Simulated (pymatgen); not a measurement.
# X-ray powder lines of AlCo

AlCo in the cubic space group Pm3̄m, a = 2.819 Å (computed by DFT). This is a computed pattern, not a measured one: kinematic X-ray intensities for Mo Kα radiation (0.7107 Å) from 0° to 75°, with B factors of 1.0 to 1.3 Å² and neutral spherical atoms. Lines under 2 % of the strongest are left out.

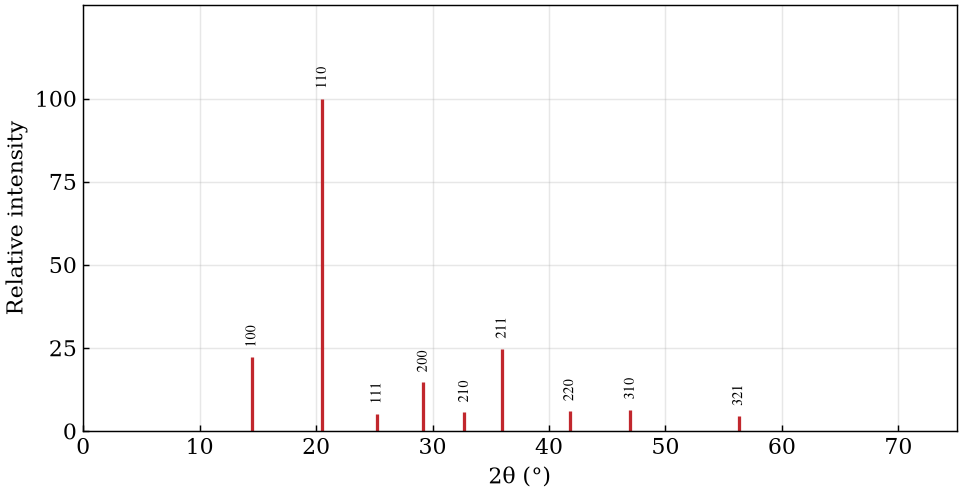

(110) dominates at 2θ = 20.54° (d = 1.994 Å). The next strongest, (211) at 35.97°, reaches 25 % of it. (110) gathers 12 equivalent planes, which helps it to its height in a powder. The first line, (100) at 14.48°, comes from the widest-spaced planes that reflect noticeably, 2.819 Å apart. In a cubic cell a = d√(h² + k² + l²); (110) at 20.54° has d = 1.9936 Å and so gives a = 1.9936 × √2 = 2.819 Å.

| 2θ (°) | d (Å) | hkl | planes | relative intensity |
| --- | --- | --- | --- | --- |
| 14.48 | 2.819 | 100 | 6 | 22 |
| 20.54 | 1.994 | 110 | 12 | 100 |
| 25.22 | 1.628 | 111 | 8 | 5 |
| 29.20 | 1.410 | 200 | 6 | 15 |
| 32.74 | 1.261 | 210 | 24 | 6 |
| 35.97 | 1.151 | 211 | 24 | 25 |
| 41.77 | 0.997 | 220 | 12 | 6 |
| 46.98 | 0.892 | 310 | 24 | 6 |
| 56.28 | 0.753 | 321 | 48 | 5 |

Measured cost: 3 s on 1 thread of Arm Neoverse N1, shared host (pymatgen, X-ray powder pattern, AlCo).
